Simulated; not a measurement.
# Phonons of ScBi (Fm-3m) against volume, part 2 of 2

Does ScBi (Fm-3m) expand much on heating, by its phonons?

DFT PBEsol, scalar-relativistic, plane waves, PAW; PAW set soft_1.

So far, highest frequency on the path or at a solved wavevector (cm⁻¹): step 2 (the dispersion) 224.

## 4. Phonons at the other volume, volume ratio 0.97

The phonons are repeated at this volume on the same k and q meshes.

input.yaml

```yaml
crystal:
  lattice:
    - [0.0, 2.9403956076, 2.9403956076]
    - [2.9403956076, 0.0, 2.9403956076]
    - [2.9403956076, 2.9403956076, 0.0]
  atoms:
    - { symbol: Sc, position: [0.5, 0.5, 0.5] }
    - { symbol: Bi, position: [0.0, 0.0, 0.0] }
kpoints:
  mp_grid: { grid: [12, 12, 12] }
hamiltonian:
  xc: pbesol
  pseudopotentials: { kind: paw, paw: { folder: soft_1 }, xc_functional: pbe }
scf:
  occupations: { method: methfessel_paxton, width: 0.2 }
output:
  eigenvalues: true
phonons:
  method: dfpt
  qmesh: [4, 4, 4]
  temperatures: { t_max: 1000, t_step: 50 }
  qpath:
    path:
      - [[0.0, 0.0, 0.0], [0.5, 0.0, 0.5], [0.625, 0.25, 0.625]]
      - [[0.375, 0.375, 0.75], [0.0, 0.0, 0.0], [0.5, 0.5, 0.5], [0.5, 0.25, 0.75], [0.5, 0.0, 0.5]]
    npoints: 10
```

Command:

```
> dft run input.yaml --threads 4 --pin off --max-ram 10240MiB --backend cpu --events-out ev --progress --plain --runs-dir out
```

Numbers of over 12 decimals in the logs are rounded to 6 here.

The log of the run:

```text
[...]
Crystal: 2 atoms, lattice volume = 50.845 Å³
Basis set: ecut = 420 eV, 965 PW (Γ), exchange–correlation on 60×60×60 points (8 copies of the dense FFT grid, shifted against one another)
Bands: 17, of which v1, the nominal top of the filled ones, is band 13 counted from 1 (12 counted from 0)
Symmetry: 48 space group operations
k-points: 72 of 1728
[...]
SCF iter   1: F=—  HF=-14357.540622 eV  |F-HF|=—  |Δ(HF+E_count)|=         —  Δρ=3.79e-2  dr2=1.07e0  ethr=3.10e-3  ⟨swp⟩=5.1  Hψ=5185  notcnv=0
[...]
SCF iter  10: F=-14357.296956 eV  HF=-14357.296956 eV  |F-HF|=9.09e-12  |Δ(HF+E_count)|=  3.27e-11  S|Δr|=    0.00e0  Δρ=4.11e-8  dr2=5.48e-13  ethr=1.00e-12  ⟨swp⟩=4.2  Hψ=5618  notcnv=0
SCF 1 converged in 10 iterations: F = -14357.296956 eV  dr2 = 5.48e-13
[...]
SCF iter   6: F=-14357.296956 eV  HF=-14357.296956 eV  |F-HF|=9.09e-12  |Δ(HF+E_count)|=  1.46e-11  S|Δr|=    0.00e0  Δρ=1.41e-7  dr2=6.45e-12  ethr=1.00e-12  ⟨swp⟩=1.8  Hψ=2973  notcnv=0
SCF 2 converged in 6 iterations: F = -14357.296956 eV  dr2 = 6.45e-12
[...]
NSCF: frozen V_eff on 72 k-points
[...]
SCF converged after 10 iterations
[...]
Free energy (F): -14357.296956 eV
[...]
Internal energy: -14357.296864 eV  (E = F + TS)
E sigma→0 (E₀):  -14357.296933 eV
Entropy (-TS):   -0.000092 eV (-0.046 meV/atom)
Fermi energy:    11.603602 eV
[...]
--- Band table (eV; the first three rows and the last of 72) ---
  k-point 0: bands = [... 9 lower, -0.3508, 12.3377, 12.3377, 12.3377, 12.8181, 12.8181, 13.0355, 13.0355]
  k-point 1: bands = [... 9 lower, -0.2778, 11.6448, 11.9956, 11.9956, 12.5000, 12.5000, 12.9601, 13.8102]
  k-point 2: bands = [... 9 lower, -0.0671, 10.3112, 11.2988, 11.2988, 12.6144, 12.6144, 12.9511, 14.7164]
  k-point 71: bands = [... 9 lower, 1.2463, 8.5922, 8.5922, 9.2099, 13.2749, 13.2749, 13.6614, 13.7326]
[...]
ASR residual: 1.496e-5 → 0.000e0 eV/Å²; symmetrization residual: 9.719e-7 eV/Å²
  ASR residual per site (eV/Å²): 8.87e-6 1.50e-5
  Γ frequencies (cm⁻¹): 0.00 0.00 0.00 206.56 206.56 206.56
--- Phonons (arbitrary-q DFPT): 8 irreducible q on the 4×4×4 mesh ---
[...]
interpolated dispersion: 62 rows × 6 modes
[...]
```

Run time: 6.2 min. Hardware: 4 threads of Arm Neoverse V1, shared host; peak memory 3.5 GiB; 24 min of CPU time.

Numbers from this step:

```
sum-rule residual before enforcement                       : 1.50e-5 eV/Å²
highest frequency on the path or at a solved wavevector    : 233.2 cm⁻¹
mean frequency                                             : 136.4 cm⁻¹
Debye temperature (second moment)                          : 281 K
logarithmic mean frequency                                 : 117.8 cm⁻¹
highest optical mode at the zone centre (no LO-TO term)    : 206.6 cm⁻¹
lowest optical zone-centre mode                            : 206.6 cm⁻¹
lowest mode on the q mesh (acoustic modes at Γ apart)      : 36.54 cm⁻¹
zero-point energy per atom                                 : 25.38 meV
heat capacity at 300 K                                     : 23.89 J/(mol atoms K)
vibrational entropy at 300 K                               : 39.71 J/(mol atoms K)
edges of the widest gap between branches, on path and mesh : 110, 170.4 cm⁻¹
```

Frequencies (cm⁻¹) solved at each irreducible wavevector; negative means imaginary. Frequencies by wavevector, by row:

```
q in reciprocal lattice units  star  mode 1  mode 2  mode 3  mode 4  mode 5  mode 6
                        0 0 0     1       0       0       0   206.6   206.6   206.6
                     0 0 0.25     8    60.3    60.3    77.9   189.7   189.7   216.5
                     0 0 -0.5     4    94.5    94.5     110   170.4   170.4   233.2
                  0 0.25 0.25     6    36.5    36.5    99.6   186.1   207.1   207.1
                  0 0.25 -0.5    24    73.3    79.2    80.4   188.6   194.2   218.6
                 0 0.25 -0.25    12    44.9    94.9   105.7   171.2   208.6   212.8
                  0 -0.5 -0.5     3    43.2    50.5    50.5   199.5   199.5   207.3
              0.25 -0.5 -0.25     6    50.1    50.1   102.4   198.6   207.5   207.5
```

The highest optical mode at the zone centre (no LO-TO term) is 206.6 cm⁻¹, +11.7 cm⁻¹ against the base run.

## 5. Relaxing at another volume, volume ratio 1.03

The volume is scaled by 1.03 and held; symmetry leaves nothing to relax, so this is a single point. The modes can then be followed against volume.

input.yaml, the sections that differ from step 4:

```yaml
crystal:
  lattice:
    - [0.0, 2.9998135477, 2.9998135477]
    - [2.9998135477, 0.0, 2.9998135477]
    - [2.9998135477, 2.9998135477, 0.0]
  atoms:
    - { symbol: Sc, position: [0.5, 0.5, 0.5] }
    - { symbol: Bi, position: [0.0, 0.0, 0.0] }
output:
  forces: true
  stress: true
  eigenvalues: true
  write_density: true
  write_potential: true
  elf: true
  volumetric_format: npy
# kpoints, hamiltonian, scf: as in step 4
# phonons: removed
```

The log of the run:

```text
[...]
Crystal: 2 atoms, lattice volume = 53.990 Å³
Basis set: ecut = 420 eV, 1067 PW (Γ), exchange–correlation on 60×60×60 points (8 copies of the dense FFT grid, shifted against one another)
Bands: 17, of which v1, the nominal top of the filled ones, is band 13 counted from 1 (12 counted from 0)
Symmetry: 48 space group operations
[...]
k-points: 72 of 1728
[...]
--- Band table (eV; the first three rows and the last of 72) ---
  k-point 0: bands = [... 9 lower, -0.9404, 11.4558, 11.4558, 11.4558, 11.8595, 11.8595, 12.0178, 12.0178]
  k-point 1: bands = [... 9 lower, -0.8746, 10.7453, 11.0913, 11.0913, 11.5895, 11.5895, 11.9563, 12.7583]
  k-point 2: bands = [... 9 lower, -0.6849, 9.4513, 10.4340, 10.4340, 11.7031, 11.7031, 11.9635, 13.6020]
  k-point 71: bands = [... 9 lower, 0.4897, 7.8779, 7.8779, 8.4350, 12.3110, 12.3110, 12.6120, 12.7206]
[key lines of the parts left out:]
SCF converged after 8 iterations
Free energy (F): -14357.297766 eV
Fermi energy:    10.756061 eV
P = ⅓ Tr σ = -1.7989 GPa (-17.989 kbar)
```

Elapsed: 1.5 s, on 4 threads; peak memory 0.39 GiB; 5.1 s of CPU time.

Numbers from this step:

```
pressure        : -1.799 GPa
volume per atom : 26.99 Å³
```

The run ends at a pressure of -1.80 GPa.

## 6. Phonons at the other volume, volume ratio 1.03

The phonons are repeated at this volume on the same k and q meshes.

input.yaml, the sections that differ from step 5:

```yaml
output:
  eigenvalues: true
phonons:
  method: dfpt
  qmesh: [4, 4, 4]
  temperatures: { t_max: 1000, t_step: 50 }
  qpath:
    path:
      - [[0.0, 0.0, 0.0], [0.5, 0.0, 0.5], [0.625, 0.25, 0.625]]
      - [[0.375, 0.375, 0.75], [0.0, 0.0, 0.0], [0.5, 0.5, 0.5], [0.5, 0.25, 0.75], [0.5, 0.0, 0.5]]
    npoints: 10
# crystal, kpoints, hamiltonian, scf: as in step 5
```

The log of the run:

```text
[...]
Crystal: 2 atoms, lattice volume = 53.990 Å³
Basis set: ecut = 420 eV, 1067 PW (Γ), exchange–correlation on 60×60×60 points (8 copies of the dense FFT grid, shifted against one another)
Bands: 17, of which v1, the nominal top of the filled ones, is band 13 counted from 1 (12 counted from 0)
Symmetry: 48 space group operations
k-points: 72 of 1728
[...]
k-point 71: bands = [... 9 lower, 0.4897, 7.8779, 7.8779, 8.4350, 12.3110, 12.3110, 12.6121, 12.7207]
[...]
ASR residual: 4.439e-5 → 0.000e0 eV/Å²; symmetrization residual: 1.557e-6 eV/Å²
  ASR residual per site (eV/Å²): 4.59e-6 4.44e-5
  Γ frequencies (cm⁻¹): 0.00 0.00 0.00 183.59 183.59 183.59
--- Phonons (arbitrary-q DFPT): 8 irreducible q on the 4×4×4 mesh ---
[...]
interpolated dispersion: 62 rows × 6 modes
[...]
[key lines of the parts left out:]
SCF converged after 10 iterations
Free energy (F): -14357.297766 eV
Fermi energy:    10.756071 eV
```

Wall time 5.9 min (4 threads); peak memory 3.7 GiB.

This step gave:

```yaml
sum_rule_residual_before_enforcement: 4.44e-5 eV/Å²
highest_frequency_on_the_path_or_at_a_solved_wavevector: 215.2 cm⁻¹
mean_frequency: 122.7 cm⁻¹
debye_temperature_second_moment: 251 K
logarithmic_mean_frequency: 107.5 cm⁻¹
highest_optical_mode_at_the_zone_centre_no_lo_to_term: 183.6 cm⁻¹
lowest_optical_zone_centre_mode: 183.6 cm⁻¹
lowest_mode_on_the_q_mesh_acoustic_modes_at_gamma_apart: 36.31 cm⁻¹
zero_point_energy_per_atom: 22.83 meV
heat_capacity_at_300_k: 24.09 J/(mol atoms K)
vibrational_entropy_at_300_k: 41.89 J/(mol atoms K)
edges_of_the_widest_gap_between_branches_on_path_and_mesh: 101.3, 147.9 cm⁻¹
```

The highest optical mode at the zone centre (no LO-TO term) is 183.6 cm⁻¹, -11.3 cm⁻¹ against the base run.

## 7. Grüneisen parameters

The Grüneisen parameter of a mode is minus the logarithmic change of its frequency with volume, −d ln ω / d ln V; weighted by heat capacity it gives the expansion.

This step gave:

| Quantity | Value |
| --- | --- |
| bulk modulus | 64.7 GPa |

Phonon branches along the path, in cm⁻¹:

```
    point  branch 1  branch 2  branch 3  branch 4  branch 5  branch 6
        Γ         0         0         0       195       195       195
        X        45        50        50       187       187       194
        U        49        74        80       175       195       202
jump to K        49        74        80       175       195       202
        Γ         0         0         0       195       195       195
        L        90        90       106       159       159       224
        W        50        50        98       188       195       195
        X        45        50        50       187       187       194
```

The same for volume x 0.97:

```
point  branch 1  branch 2  branch 3  branch 4  branch 5  branch 6
    Γ         0         0         0       207       207       207
    X        43        50        50       200       200       207
    U        48        77        83       187       208       213
    K        48        77        83       187       208       213
    Γ         0         0         0       207       207       207
    L        94        94       110       170       170       233
    W        50        50       102       199       208       208
    X        43        50        50       200       200       207
```

The same for volume x 1.03:

```
point  branch 1  branch 2  branch 3  branch 4  branch 5  branch 6
    Γ         0         0         0       184       184       184
    X        47        49        49       176       176       181
    U        50        71        78       163       182       191
    K        50        71        78       163       182       191
    Γ         0         0         0       184       184       184
    L        86        86       101       148       148       215
    W        51        51        94       177       182       182
    X        47        49        49       176       176       181
```

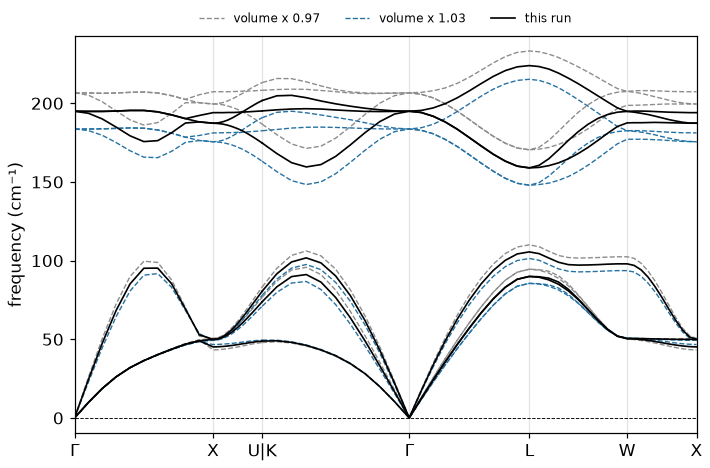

Phonon branches along the path; dashed: volume x 0.97 and volume x 1.03.

Mode Grueneisen parameter -dln(w)/dln(V), modes matched by rank; at Γ the acoustic branches take the value of a neighbouring point of the path. Mode grüneisen parameters along the path, in :

```
    point  branch 1  branch 2  branch 3  branch 4  branch 5  branch 6
        Γ     -0.17     -0.17      2.06      1.97      1.97      1.97
        X     -1.26      0.40      0.40      2.14      2.14      2.25
        U     -0.55      1.29      1.10      2.25      2.20      1.84
jump to K     -0.55      1.29      1.10      2.25      2.20      1.84
        Γ     -0.16      2.29      1.50      1.97      1.97      1.97
        L      1.67      1.67      1.37      2.36      2.36      1.34
        W     -0.20     -0.20      1.50      1.91      2.14      2.14
        X     -1.26      0.40      0.40      2.14      2.14      2.25
```

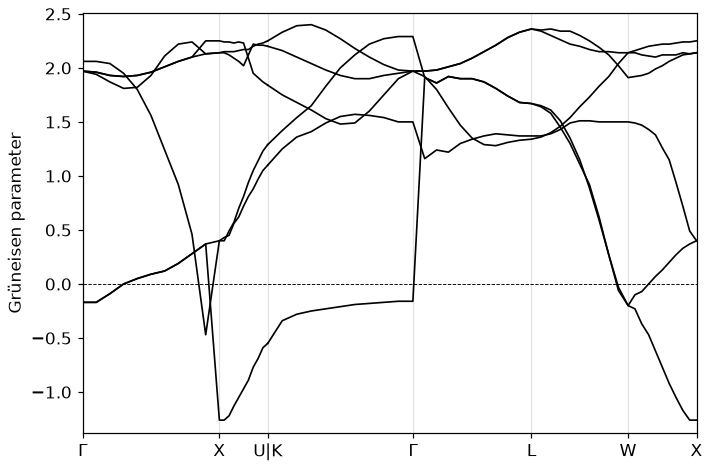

Mode grüneisen parameters along the path.

(dS/dlnV)/C_V. Thermodynamic Grueneisen parameter against temperature:

```
temperature (K)  thermodynamic Grueneisen parameter
             50                                1.15
            100                                1.41
            150                                1.47
            200                                1.50
            250                                1.51
            300                                1.51
            350                                1.52
            400                                1.52
            450                                1.52
            500                                1.52
            550                                1.52
            600                                1.52
            650                                1.52
            700                                1.52
            750                                1.52
            800                                1.52
            850                                1.53
            900                                1.53
            950                                1.53
           1000                                1.53
```

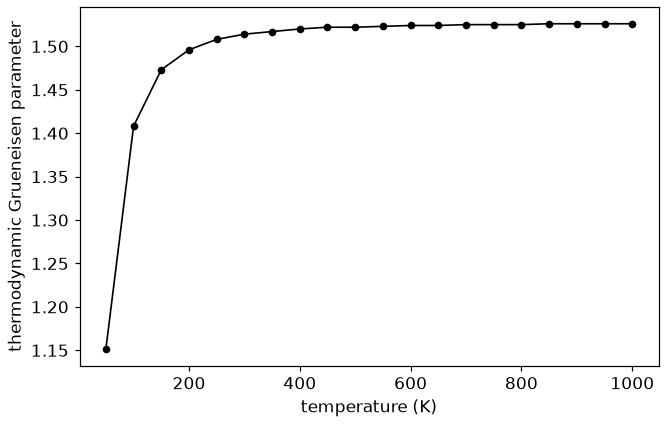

Thermodynamic Grueneisen parameter, plotted against temperature.

Gamma C_V/(B V) at the static volume. Table of volume expansion by temperature:

```
temperature (K)  volume expansion (1e-6/K)
             50                       11.9
            100                       25.4
            150                       31.1
            200                       33.6
            250                       34.9
            300                       35.6
            350                       36.0
            400                       36.3
            450                       36.5
            500                       36.7
            550                       36.8
            600                       36.9
            650                       36.9
            700                       37.0
            750                       37.0
            800                       37.0
            850                       37.1
            900                       37.1
            950                       37.1
           1000                       37.1
```

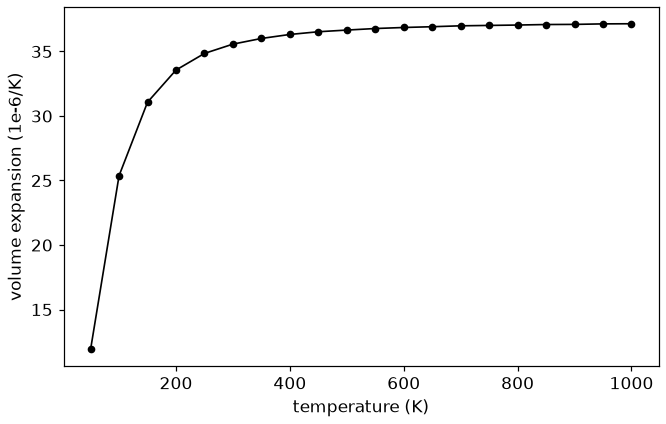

Volume expansion against temperature.

## 8. Summary of results

- bulk modulus: 64.7 GPa
- thermodynamic Grüneisen parameter at 300 K: 1.514
- volume expansion at 300 K, estimated: 35.57 × 10⁻⁶ K⁻¹

**Reading.** By this estimate the volume grows by 35.6 × 10⁻⁶ per kelvin at 300 K. The highest optical mode at Γ goes from 207 to 184 cm⁻¹ as the cell grows, a Grüneisen parameter of 1.96. Mode parameters on the path run from -1.3 to 2.4, with a median of 1.8. Modes with negative values stiffen as the cell grows and pull against the expansion. Branches are matched by rank, so values near crossings are rough. The expansion is the Grüneisen estimate at the static volume, with the static bulk modulus. With no gap, or one that is small against the smearing, the frequencies hang on the k mesh and the smearing, most of all near Kohn anomalies. Spin-orbit coupling is left out, which can matter for the heavy elements here. The PAW files were made for PBE and serve the other functionals too.

[Logs are printed without paths, hosts, clocks, repeated set-up lines and the standing remarks that a program may print on its own settings, such as how far it seeks lower states.]

[Hosts, paths, dates, database ids (printed as entryN), source tags and the programs' standing remarks are cut or masked in the printed files.]
